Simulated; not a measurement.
**CH4MoO4: single points with varied inputs**

Aim: run CH4MoO4 under a spread of inputs, and see what each costs and gives.

Program: an electronic-structure code, Gaussian basis. Level of theory: the settings change from run to run. These are calculated values, not measurements.

### 1 The relaxed structure

An earlier PBE0-D4 in a triple-zeta def2 set relaxation fixed the geometry. Mo takes a core potential in def2 sets; no spin-orbit term is included.

10 atoms, charge 0, spin multiplicity 1.

Atoms are counted from 1 here; the program's logs count them from 0.

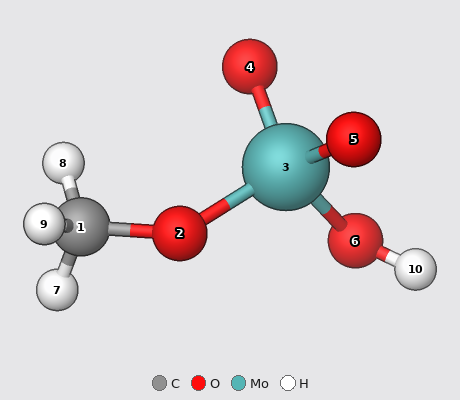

The geometry (carbon grey, oxygen red, molybdenum teal, hydrogen white); atoms are numbered from 1 in the order of the file.

### 2 PBE-QIDH/def2-SVP

This run has multiplicity 3.

File in.yaml:

```yaml
crystal:
  periodic: [false, false, false]
  atoms:
    - {symbol: C, position_ang: [-0.337722, -1.515311, 1.020665]}
    - {symbol: O, position_ang: [-0.086361, -0.146836, 0.799591]}
    - {symbol: Mo, position_ang: [-0.109447, 0.972708, -0.669521]}
    - {symbol: O, position_ang: [-0.841892, 0.165529, -1.945857]}
    - {symbol: O, position_ang: [-0.991911, 2.353177, -0.302181]}
    - {symbol: O, position_ang: [1.642529, 1.430633, -1.154831]}
    - {symbol: H, position_ang: [0.591506, -2.005324, 1.321935]}
    - {symbol: H, position_ang: [-0.723293, -1.997177, 0.117692]}
    - {symbol: H, position_ang: [-1.070462, -1.614676, 1.824798]}
    - {symbol: H, position_ang: [2.010154, 2.306077, -1.009292]}
basis:
  gaussian: {orbitals: def2-SVP}
magnetization: {spin_polarized: true, initial_magnetization: 2}
hamiltonian: {xc: {name: PBE-QIDH}}
output: {forces: true}
```

Started as:

```bash
$ dft run in.yaml --threads 4 --pin off --events-out ev --progress --plain --max-ram 11315MiB
```

Log:

```text
Functional definition: PBE-QIDH
  name "PBE-QIDH"
  cite "Brémond, Sancho-García, Pérez-Jiménez & Adamo, J. Chem. Phys. 141, 031101 (2014) doi:10.1063/1.4890314"
  cite "Perdew, Burke & Ernzerhof, Phys. Rev. Lett. 77, 3865 (1996) doi:10.1103/PhysRevLett.77.3865"
  parameter a = 3^(-1/3)
  parameter c = 1/3
  exchange = (1 - a)*pbe_x + a*exact_x
  correlation = (1 - c)*pbe_c + c*(mp2_os + mp2_ss)
1193 factors; integrals over basis functions are off by at most 1.5e-3 eV
mean field evaluation 1: about -11093.6015 eV, gradient 5.5e1 eV
mean field evaluation 2: about -11093.7890 eV, gradient 5.6e1 eV
mean field evaluation 4: about -11104.3461 eV, gradient 2.1e1 eV
mean field evaluation 8: about -11106.6156 eV, gradient 1.8e0 eV
mean field evaluation 16: about -11107.6453 eV, gradient 1.7e0 eV
mean field evaluation 32: about -11107.9315 eV, gradient 1.8e0 eV
mean field evaluation 64: about -11094.4381 eV, gradient 3.5e1 eV
mean field evaluation 96: about -11100.5999 eV, gradient 8.9e0 eV
mean field -11107.95523465 eV, -408.2098256310 hartree, gradient 3.4e-6 eV, S^2 2.151074; 8 other end points of the search recorded, 0 dependent functions left out
5 core orbitals not correlated: weight in the atoms' cores, before any rotation towards them, 1.000 or more for the frozen orbitals, at most 0.000 for the correlated occupied ones
reference -11107.95525700 eV, -408.2098264524 hartree; 24, 22 occupied and 92, 94 virtual orbitals, 1193 factors
second order -38.19485513 eV of doubles, -0.00000000 eV of singles
the calculation of the forces begins
Total energy: -11120.68687538 eV, -408.6777047979 hartree
Atom 0 at    -0.337722    -1.515311     1.020665 Å, force     0.010616     0.537567    -0.181008 eV/Å
Atom 1 at    -0.086361    -0.146836     0.799591 Å, force     0.217270    -0.234547     0.805285 eV/Å
Atom 2 at    -0.109447     0.972708    -0.669521 Å, force     5.165962    -1.138577     3.226214 eV/Å
Atom 3 at    -0.841892     0.165529    -1.945857 Å, force    -2.596096    -1.811800    -4.336824 eV/Å
Atom 4 at    -0.991911     2.353177    -0.302181 Å, force    -3.061591     3.261419     0.680159 eV/Å
Atom 5 at     1.642529     1.430633    -1.154831 Å, force     0.437862    -0.399294    -0.185013 eV/Å
Atom 6 at     0.591506    -2.005324     1.321935 Å, force     0.072722    -0.073494     0.034283 eV/Å
Atom 7 at    -0.723293    -1.997177     0.117692 Å, force    -0.072398    -0.141026    -0.090952 eV/Å
Atom 8 at    -1.070462    -1.614676     1.824798 Å, force    -0.073338    -0.064159     0.078112 eV/Å
Atom 9 at     2.010154     2.306077    -1.009292 Å, force    -0.101009     0.063911    -0.030255 eV/Å
Dipole moment:     0.168333    -0.140325     0.218202 e Å
```

Run time: 24 s. Hardware: 4 threads of Arm Neoverse V2, shared host; peak memory 0.59 GiB.

Largest force 6.196 eV/Å, dipole 1.49 D, ⟨S²⟩ 2.151. The spin excess of 0.15 shows a contaminated determinant.

### 3 wB97M-V/def2-TZVP

Options: relativity set to scalar.

in.yaml: that of step 2 with these lines changed.

```diff
@@ -14,5 +14,3 @@
 basis:
-  gaussian: {orbitals: def2-SVP}
-magnetization: {spin_polarized: true, initial_magnetization: 2}
-hamiltonian: {xc: {name: PBE-QIDH}}
-output: {forces: true}
+  gaussian: {orbitals: def2-TZVP}
+hamiltonian: {xc: {name: wB97M-V}, pseudopotentials: {relativity: scalar}}
```

Same command.

Log:

```text
Functional definition: wB97M-V
  name "wB97M-V"
  cite "Mardirossian & Head-Gordon, J. Chem. Phys. 144, 214110 (2016) doi:10.1063/1.4952647"
  cite "Becke, J. Chem. Phys. 107, 8554 (1997) doi:10.1063/1.475007"
  cite "Vydrov & Van Voorhis, J. Chem. Phys. 133, 244103 (2010) doi:10.1063/1.3521275"
  # Of w^i u^j: cxij and so on, Table III.
  parameter omega = 0.3/bohr
  parameter cx = 0.15
  parameter cx01 = 1.007
  parameter cx10 = 0.259
  parameter css00 = 0.443
  parameter css04 = -1.437
  parameter css10 = -4.535
  parameter css20 = -3.390
  parameter css43 = 4.278
  parameter cos00 = 1.000
  parameter cos10 = 1.358
  parameter cos20 = 2.924
  parameter cos21 = -8.812
  parameter cos60 = -1.390
  parameter cos61 = 9.142
  parameter b = 6.0
  parameter c = 0.01
  gx(w, u) = 1 - cx + cx01*u + cx10*w
  gss(w, u) = css00 + css04*u^4 + css10*w + css20*w^2 + css43*w^4*u^3
  gos(w, u) = cos00 + cos10*w + (cos20 + cos21*u)*w^2 + (cos60 + cos61*u)*w^6
  exchange = spin_sum(e_x_unif_sr(omega)*gx(b97_w, b97_u_x)) + cx*exact_x_sr(omega) + exact_x_lr(omega)
  correlation = spin_sum(e_c_pw_mod_same_spin*gss(b97_w, b97_u_same))
      + integral(e_c_pw_mod_opposite_spin*gos(b97_w_opposite, b97_u_opposite)) + vv10(b, c)
1295 factors; their error is unknown
310 factors; integrals over basis functions are off by at most 1.2e-5 eV
mean field evaluation 1: about -11135.4287 eV, gradient 1.1e2 eV
mean field evaluation 2: about -11048.9330 eV, gradient 2.6e2 eV
mean field evaluation 4: about -11154.2202 eV, gradient 1.7e1 eV
mean field evaluation 8: about -11154.6869 eV, gradient 1.1e-1 eV
mean field evaluation 16: about -11154.7415 eV, gradient 1.3e-3 eV
mean field -11154.74146613 eV, -409.9291879251 hartree, gradient 7.5e-5 eV, S^2 0.000000; 0 other end points of the search recorded, 0 dependent functions left out
reference -11154.74154247 eV, -409.9291907305 hartree; 28, 28 occupied and 191, 191 virtual orbitals, 1295 factors
Total energy: -11154.74154247 eV, -409.9291907305 hartree
Relativity: scalar
```

It took 8.5 s on 4 threads of Arm Neoverse V2, shared host; peak memory 0.6 GiB.

### 4 LC-wPBE/x2c-TZVPPall

in.yaml: that of step 3 with these lines changed.

```diff
@@ -14,3 +14,4 @@
 basis:
-  gaussian: {orbitals: def2-TZVP}
-hamiltonian: {xc: {name: wB97M-V}, pseudopotentials: {relativity: scalar}}
+  gaussian: {orbitals: x2c-TZVPPall}
+hamiltonian: {xc: {name: LC-wPBE}}
+output: {forces: true}
```

Launched as before.

Log:

```text
Functional definition: LC-wPBE
  name "LC-wPBE"
  cite "Vydrov & Scuseria, J. Chem. Phys. 125, 234109 (2006) doi:10.1063/1.2409292"
  cite "Heyd & Scuseria, J. Chem. Phys. 120, 7274 (2004) doi:10.1063/1.1668634"
  cite "Ernzerhof & Perdew, J. Chem. Phys. 109, 3313 (1998) doi:10.1063/1.476928"
  cite "Perdew, Burke & Ernzerhof, Phys. Rev. Lett. 77, 3865 (1996) doi:10.1103/PhysRevLett.77.3865"
  parent pbe
  parameter omega = 0.4/bohr
  exchange = pbe_x_sr(omega) + exact_x_lr(omega)
  correlation = pbe_c
1551 factors; their error is unknown
432 factors; integrals over basis functions are off by at most 3.5e-5 eV
mean field evaluation 1: about -119433.6360 eV, gradient 1.1e2 eV
mean field evaluation 2: about -119339.2604 eV, gradient 2.9e2 eV
mean field evaluation 4: about -119452.9471 eV, gradient 1.7e1 eV
mean field evaluation 8: about -119453.3510 eV, gradient 3.4e-1 eV
mean field evaluation 16: about -119453.3305 eV, gradient 7.8e-4 eV
mean field -119453.33049264 eV, -4389.8289272291 hartree, gradient 1.5e-5 eV, S^2 0.000000; 0 other end points of the search recorded, 0 dependent functions left out
the calculation of the forces begins
reference -119453.33049265 eV, -4389.8289272295 hartree; 42, 42 occupied and 248, 248 virtual orbitals, 1551 factors
Total energy: -119453.33049265 eV, -4389.8289272295 hartree
Relativity: scalar
Atom 0 at    -0.337722    -1.515311     1.020665 Å, force    -0.008004    -0.166369     0.082991 eV/Å
Atom 1 at    -0.086361    -0.146836     0.799591 Å, force     0.010493     0.161592    -0.196866 eV/Å
Atom 2 at    -0.109447     0.972708    -0.669521 Å, force    -0.810788     0.248415    -0.408897 eV/Å
Atom 3 at    -0.841892     0.165529    -1.945857 Å, force     0.412362     0.439180     0.710356 eV/Å
Atom 4 at    -0.991911     2.353177    -0.302181 Å, force     0.504131    -0.757371    -0.203843 eV/Å
Atom 5 at     1.642529     1.430633    -1.154831 Å, force    -0.105830     0.074589     0.069059 eV/Å
Atom 6 at     0.591506    -2.005324     1.321935 Å, force    -0.081534     0.036973    -0.025722 eV/Å
Atom 7 at    -0.723293    -1.997177     0.117692 Å, force     0.027786     0.051294     0.061825 eV/Å
Atom 8 at    -1.070462    -1.614676     1.824798 Å, force     0.058846     0.001770    -0.067608 eV/Å
Atom 9 at     2.010154     2.306077    -1.009292 Å, force    -0.007463    -0.090073    -0.021296 eV/Å
Dipole moment:     0.412492    -0.254508     0.386249 e Å
```

Run time: 6 s. Hardware: 4 threads of Arm Neoverse V2, shared host; peak memory 0.7 GiB.

Largest force 0.941 eV/Å, dipole 2.98 D.

### 5 r2SCAN50/def2-SVP

This run has atoms shaken by 0.03 Å, D3(BJ) dispersion, high accuracy, the search for lower states set to off.

File in.yaml:

```yaml
crystal:
  periodic: [false, false, false]
  atoms:
    - {symbol: C, position_ang: [-0.313069, -1.492737, 0.969413]}
    - {symbol: O, position_ang: [-0.040112, -0.114833, 0.813246]}
    - {symbol: Mo, position_ang: [-0.100209, 0.952220, -0.629363]}
    - {symbol: O, position_ang: [-0.835439, 0.149929, -1.978032]}
    - {symbol: O, position_ang: [-0.987685, 2.350816, -0.323548]}
    - {symbol: O, position_ang: [1.635115, 1.443899, -1.126698]}
    - {symbol: H, position_ang: [0.612579, -1.976016, 1.302764]}
    - {symbol: H, position_ang: [-0.705580, -2.003242, 0.116198]}
    - {symbol: H, position_ang: [-1.098169, -1.591961, 1.855387]}
    - {symbol: H, position_ang: [2.028375, 2.288057, -0.965891]}
basis:
  gaussian: {orbitals: def2-SVP}
hamiltonian: {xc: {name: r2SCAN50}, dispersion: d3bj}
accuracy: high
scf: {lower_state_search: off}
output: {forces: true}
```

The command is unchanged.

Log:

```text
Warning: the engine holds no damping parameters fitted to this dispersion correction and functional, so the run takes those fitted to r2scan50 beside the three-body term, which d3bj leaves out (hamiltonian.dispersion, under Limitations)
Functional definition: r2SCAN50
  name "r2SCAN50"
  cite "Bursch, Neugebauer, Ehlert & Grimme, J. Chem. Phys. 156, 134105 (2022) doi:10.1063/5.0086040"
  cite "Furness, Kaplan, Ning, Perdew & Sun, J. Phys. Chem. Lett. 11, 8208 (2020) doi:10.1021/acs.jpclett.0c02405"
  cite "Furness, Kaplan, Ning, Perdew & Sun, J. Phys. Chem. Lett. 11, 9248 (2020) doi:10.1021/acs.jpclett.0c03077"
  parent r2scan
  parameter a = 0.5
  parameter k0 = 0.174
  parameter k1 = 0.065
  parameter a1 = 4.9479
  exchange = (1 - a)*r2scan_x(k0 = k0, k1 = k1, a1 = a1) + a*exact_x
  correlation = r2scan_c
these checks for a lower state are left out or cut short: stability, starts, cluster_reference, orbital_swaps, neighbouring_geometries, increment
2818 factors; integrals over basis functions are off by at most 7.9e-9 eV
mean field evaluation 1: about -11115.4455 eV, gradient 9.2e1 eV
mean field evaluation 2: about -11010.1302 eV, gradient 2.5e2 eV
mean field evaluation 4: about -11130.7940 eV, gradient 1.6e1 eV
mean field evaluation 8: about -11131.2700 eV, gradient 4.3e-1 eV
mean field evaluation 16: about -11131.8527 eV, gradient 2.3e-3 eV
mean field evaluation 32: about -11131.8527 eV, gradient 1.4e-7 eV
mean field -11131.85273682 eV, -409.0880426375 hartree, gradient 3.4e-8 eV, S^2 0.000000; 0 other end points of the search recorded, 0 dependent functions left out
the calculation of the forces begins
reference -11131.85273788 eV, -409.0880426763 hartree; 28, 28 occupied and 93, 93 virtual orbitals, 2818 factors
Total energy: -11131.93592324 eV, -409.0910996819 hartree
Atom 0 at    -0.313069    -1.492737     0.969413 Å, force    -0.941342     0.372199     3.705018 eV/Å
Atom 1 at    -0.040112    -0.114833     0.813246 Å, force    -0.427372    -1.484815     0.278420 eV/Å
Atom 2 at    -0.100209     0.952220    -0.629363 Å, force    -2.214413     1.309309    -4.642175 eV/Å
Atom 3 at    -0.835439     0.149929    -1.978032 Å, force     1.809563     1.627157     3.426761 eV/Å
Atom 4 at    -0.987685     2.350816    -0.323548 Å, force     1.156555    -1.774629    -0.027087 eV/Å
Atom 5 at     1.635115     1.443899    -1.126698 Å, force    -0.843200    -0.718238     0.274226 eV/Å
Atom 6 at     0.612579    -1.976016     1.302764 Å, force    -0.209913    -0.001362    -0.118603 eV/Å
Atom 7 at    -0.705580    -2.003242     0.116198 Å, force    -0.253880     0.063873    -0.942349 eV/Å
Atom 8 at    -1.098169    -1.591961     1.855387 Å, force     1.708670     0.128226    -2.000466 eV/Å
Atom 9 at     2.028375     2.288057    -0.965891 Å, force     0.215331     0.478281     0.046255 eV/Å
Dipole moment:     0.468086    -0.332105     0.543830 e Å
Checks for a lower state left out: stability, starts, cluster_reference, orbital_swaps, neighbouring_geometries, increment
```

Run time: 8 s. Hardware: 4 threads of Arm Neoverse V2, shared host; peak memory 0.54 GiB.

Largest force 5.307 eV/Å, dipole 3.80 D.

### 6 wB97X/def2-SVPD

Set apart from the defaults: coordinates scaled by 1.25, a grid of angular degree 23, the search for lower states set to off.

File in.yaml:

```yaml
crystal:
  periodic: [false, false, false]
  atoms:
    - {symbol: C, position_ang: [-0.422153, -1.894139, 1.275831]}
    - {symbol: O, position_ang: [-0.107951, -0.183544, 0.999489]}
    - {symbol: Mo, position_ang: [-0.136809, 1.215885, -0.836901]}
    - {symbol: O, position_ang: [-1.052365, 0.206911, -2.432321]}
    - {symbol: O, position_ang: [-1.239888, 2.941471, -0.377726]}
    - {symbol: O, position_ang: [2.053161, 1.788291, -1.443539]}
    - {symbol: H, position_ang: [0.739382, -2.506656, 1.652419]}
    - {symbol: H, position_ang: [-0.904117, -2.496472, 0.147115]}
    - {symbol: H, position_ang: [-1.338078, -2.018345, 2.280998]}
    - {symbol: H, position_ang: [2.512693, 2.882597, -1.261615]}
basis:
  gaussian: {orbitals: def2-SVPD, final_grid: {core_spheres: 8, valence_spheres: 7, degree: 23}}
hamiltonian: {xc: {name: wB97X}}
scf: {lower_state_search: off}
output: {forces: true}
```

Launched as before.

Log:

```text
Functional definition: wB97X
  name "wB97X"
  cite "Chai & Head-Gordon, J. Chem. Phys. 128, 084106 (2008) doi:10.1063/1.2834918"
  cite "Becke, J. Chem. Phys. 107, 8554 (1997) doi:10.1063/1.475007"
  parameter omega = 0.3/bohr
  parameter cx = 0.157706
  parameter cx1 = 0.726479
  parameter cx2 = 1.04760
  parameter cx3 = -5.70635
  parameter cx4 = 13.2794
  parameter css1 = -4.33879
  parameter css2 = 18.2308
  parameter css3 = -31.7430
  parameter css4 = 17.2901
  parameter cos1 = 2.37031
  parameter cos2 = -11.3995
  parameter cos3 = 6.58405
  parameter cos4 = -3.78132
  # The coefficients of nought are those of the uniform gas.
  exchange = spin_sum(e_x_unif_sr(omega)*poly(b97_u_x, 1 - cx, cx1, cx2, cx3, cx4)) + cx*exact_x_sr(omega)
      + exact_x_lr(omega)
  correlation = spin_sum(e_c_pw_same_spin*poly(b97_u_same, 1, css1, css2, css3, css4))
      + integral(e_c_pw_opposite_spin*poly(b97_u_opposite, 1, cos1, cos2, cos3, cos4))
these checks for a lower state are left out or cut short: stability, starts, cluster_reference, orbital_swaps, neighbouring_geometries, increment
1486 factors; their error is unknown
542 factors; integrals over basis functions are off by at most 2.5e-5 eV
mean field evaluation 1: about -11078.1943 eV, gradient 1.4e2 eV
mean field evaluation 2: about -10626.1935 eV, gradient 3.7e2 eV
mean field evaluation 4: about -11115.5228 eV, gradient 7.8e1 eV
mean field evaluation 8: about -11126.1092 eV, gradient 1.1e1 eV
mean field evaluation 16: about -11126.3227 eV, gradient 2.0e-2 eV
mean field evaluation 32: about -11126.3227 eV, gradient 2.0e-5 eV
mean field -11126.32270193 eV, -408.8848176034 hartree, gradient 5.6e-6 eV, S^2 0.000000; 0 other end points of the search recorded, 0 dependent functions left out
the calculation of the forces begins
reference -11126.32265396 eV, -408.8848158406 hartree; 28, 28 occupied and 150, 150 virtual orbitals, 1486 factors
Total energy: -11126.32265396 eV, -408.8848158406 hartree
Atom 0 at    -0.422153    -1.894139     1.275831 Å, force    -0.208074    -0.815592    -0.258204 eV/Å
Atom 1 at    -0.107951    -0.183544     0.999489 Å, force    -0.724572    -1.140318    -2.914566 eV/Å
Atom 2 at    -0.136809     1.215885    -0.836901 Å, force    -4.841814     1.127767    -2.281060 eV/Å
Atom 3 at    -1.052365     0.206911    -2.432321 Å, force     4.345714     4.741365     7.398770 eV/Å
Atom 4 at    -1.239888     2.941471    -0.377726 Å, force     5.175018    -8.088533    -2.085218 eV/Å
Atom 5 at     2.053161     1.788291    -1.443539 Å, force    -2.022027     3.706318     1.932180 eV/Å
Atom 6 at     0.739382    -2.506656     1.652419 Å, force    -3.856059     2.509728    -1.366569 eV/Å
Atom 7 at    -0.904117    -2.496472     0.147115 Å, force     1.692474     2.350369     3.777674 eV/Å
Atom 8 at    -1.338078    -2.018345     2.280998 Å, force     3.175355     0.874877    -3.509190 eV/Å
Atom 9 at     2.512693     2.882597    -1.261615 Å, force    -2.736014    -5.265981    -0.693817 eV/Å
Dipole moment:     0.349557    -0.481053     0.480015 e Å
Checks for a lower state left out: stability, starts, cluster_reference, orbital_swaps, neighbouring_geometries, increment
```

Wall time 2.7 s (4 threads of Arm Neoverse V2, shared host); peak memory 0.52 GiB.

Largest force 9.826 eV/Å, dipole 3.67 D.

### 7 B2GP-PLYP/cc-pVTZ-DK

Options: the search for lower states set to full.

File in.yaml:

```yaml
crystal:
  periodic: [false, false, false]
  atoms:
    - {symbol: C, position_ang: [-0.337722, -1.515311, 1.020665]}
    - {symbol: O, position_ang: [-0.086361, -0.146836, 0.799591]}
    - {symbol: Mo, position_ang: [-0.109447, 0.972708, -0.669521]}
    - {symbol: O, position_ang: [-0.841892, 0.165529, -1.945857]}
    - {symbol: O, position_ang: [-0.991911, 2.353177, -0.302181]}
    - {symbol: O, position_ang: [1.642529, 1.430633, -1.154831]}
    - {symbol: H, position_ang: [0.591506, -2.005324, 1.321935]}
    - {symbol: H, position_ang: [-0.723293, -1.997177, 0.117692]}
    - {symbol: H, position_ang: [-1.070462, -1.614676, 1.824798]}
    - {symbol: H, position_ang: [2.010154, 2.306077, -1.009292]}
basis:
  gaussian: {orbitals: cc-pVTZ-DK}
hamiltonian: {xc: {name: B2GP-PLYP}}
scf: {lower_state_search: full}
output: {forces: true}
```

The command is unchanged.

Log:

```text
Functional definition: B2GP-PLYP
  name "B2GP-PLYP"
  cite "Karton, Tarnopolsky, Lamère, Schatz & Martin, J. Phys. Chem. A 112, 12868 (2008) doi:10.1021/jp801805p"
  cite "Becke, Phys. Rev. A 38, 3098 (1988) doi:10.1103/PhysRevA.38.3098"
  cite "Lee, Yang & Parr, Phys. Rev. B 37, 785 (1988) doi:10.1103/PhysRevB.37.785"
  parameter a = 0.65
  parameter c = 0.36
  exchange = (1 - a)*b88_x + a*exact_x
  correlation = (1 - c)*lyp_c + c*(mp2_os + mp2_ss)
1798 factors; integrals over basis functions are off by at most 9.6e-4 eV
mean field evaluation 1: about -119406.3109 eV, gradient 1.0e2 eV
mean field evaluation 2: about -119406.3975 eV, gradient 1.0e2 eV
mean field evaluation 4: about -119421.4402 eV, gradient 2.9e1 eV
mean field evaluation 8: about -119422.7887 eV, gradient 5.1e-1 eV
mean field evaluation 16: about -119422.7943 eV, gradient 2.4e-3 eV
mean field evaluation 32: about -119331.4729 eV, gradient 1.7e2 eV
mean field evaluation 64: about -119420.6611 eV, gradient 2.9e1 eV
mean field evaluation 96: about -119422.6870 eV, gradient 1.5e0 eV
mean field -119422.79427087 eV, -4388.7067417773 hartree, gradient 4.6e-6 eV, S^2 0.000000; 3 other end points of the search recorded, 0 dependent functions left out
19 core orbitals not correlated: weight in the atoms' cores, before any rotation towards them, 1.000 or more for the frozen orbitals, at most 0.000 for the correlated occupied ones
reference -119422.79442299 eV, -4388.7067473676 hartree; 23, 23 occupied and 241, 241 virtual orbitals, 1798 factors
second order -56.01509065 eV of doubles, -0.00000000 eV of singles
the calculation of the forces begins
Total energy: -119442.95985563 eV, -4389.4478133483 hartree
Relativity: scalar
Atom 0 at    -0.337722    -1.515311     1.020665 Å, force    -0.062672    -0.447723     0.144607 eV/Å
Atom 1 at    -0.086361    -0.146836     0.799591 Å, force    -0.001156    -0.111279     0.387032 eV/Å
Atom 2 at    -0.109447     0.972708    -0.669521 Å, force     0.999710    -0.259886     0.572564 eV/Å
Atom 3 at    -0.841892     0.165529    -1.945857 Å, force    -0.692194    -0.662185    -1.107981 eV/Å
Atom 4 at    -0.991911     2.353177    -0.302181 Å, force    -0.822021     1.162598     0.258215 eV/Å
Atom 5 at     1.642529     1.430633    -1.154831 Å, force     0.573516     0.199597    -0.202919 eV/Å
Atom 6 at     0.591506    -2.005324     1.321935 Å, force    -0.161719     0.073821    -0.052492 eV/Å
Atom 7 at    -0.723293    -1.997177     0.117692 Å, force     0.059985     0.086671     0.131378 eV/Å
Atom 8 at    -1.070462    -1.614676     1.824798 Å, force     0.121315     0.001637    -0.135718 eV/Å
Atom 9 at     2.010154     2.306077    -1.009292 Å, force    -0.014765    -0.043251     0.005312 eV/Å
Dipole moment:     0.338755    -0.232956     0.348519 e Å
```

It took 39 s on 4 threads of Arm Neoverse V2, shared host; peak memory 1.1 GiB.

Largest force 1.465 eV/Å, dipole 2.59 D.

(Continued in part 2 of 2.)
